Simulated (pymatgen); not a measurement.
# From the angles of a powder pattern to the lattice

The plot shows the powder lines of a cubic crystal, for Cu Kα radiation (1.5418 Å). The first eight lines stand at 2θ = 28.36°, 32.86°, 47.16°, 55.95°, 58.68°, 68.91°, 76.12° and 78.48°. What is the lattice, and how long is the edge of its cell?

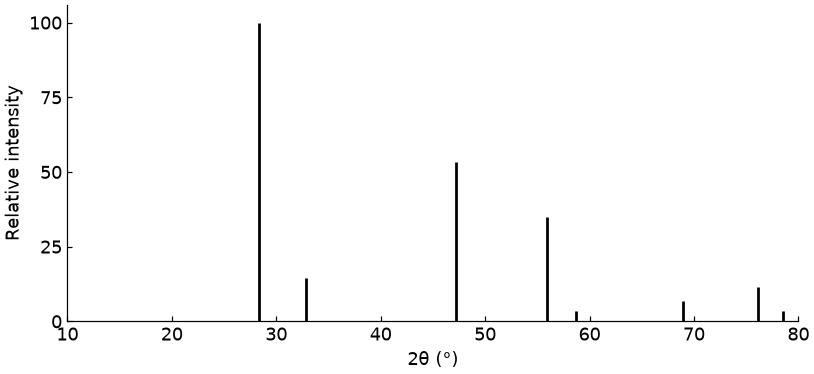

## Working

For a cubic cell sin² θ = λ²(h² + k² + l²)/(4a²), so the values of sin² θ stand to each other as sums of three squares. Divided by the first they become whole only when multiplied by 3:

| 2θ (°) | sin² θ | ratio to the first | × 3 | hkl | a (Å) |
| --- | --- | --- | --- | --- | --- |
| 28.36 | 0.06001 | 1.000 | 3 | 111 | 5.451 |
| 32.86 | 0.08000 | 1.333 | 4 | 200 | 5.451 |
| 47.16 | 0.16002 | 2.667 | 8 | 220 | 5.451 |
| 55.95 | 0.22004 | 3.667 | 11 | 311 | 5.451 |
| 58.68 | 0.24009 | 4.001 | 12 | 222 | 5.450 |
| 68.91 | 0.32008 | 5.334 | 16 | 400 | 5.451 |
| 76.12 | 0.38006 | 6.333 | 19 | 331 | 5.451 |
| 78.48 | 0.40015 | 6.668 | 20 | 420 | 5.450 |

The sums 3, 4, 8, 11, 12, 16, 19, 20 belong to indices that are all even or all odd ((111), (200), (220), (311), (222), (400), (331), (420)), which marks a face-centred lattice. Each line then gives a = λ√(h² + k² + l²)/(2 sin θ); the mean is 5.451 Å. The lines were computed for GaP (space group F4̄3m) with a = 5.450 Å. Lines under 0.5 % of the strongest are left out.

Measured cost: 3.3 s on 1 thread of Arm Neoverse N1, shared host (pymatgen, X-ray powder pattern, GaP).
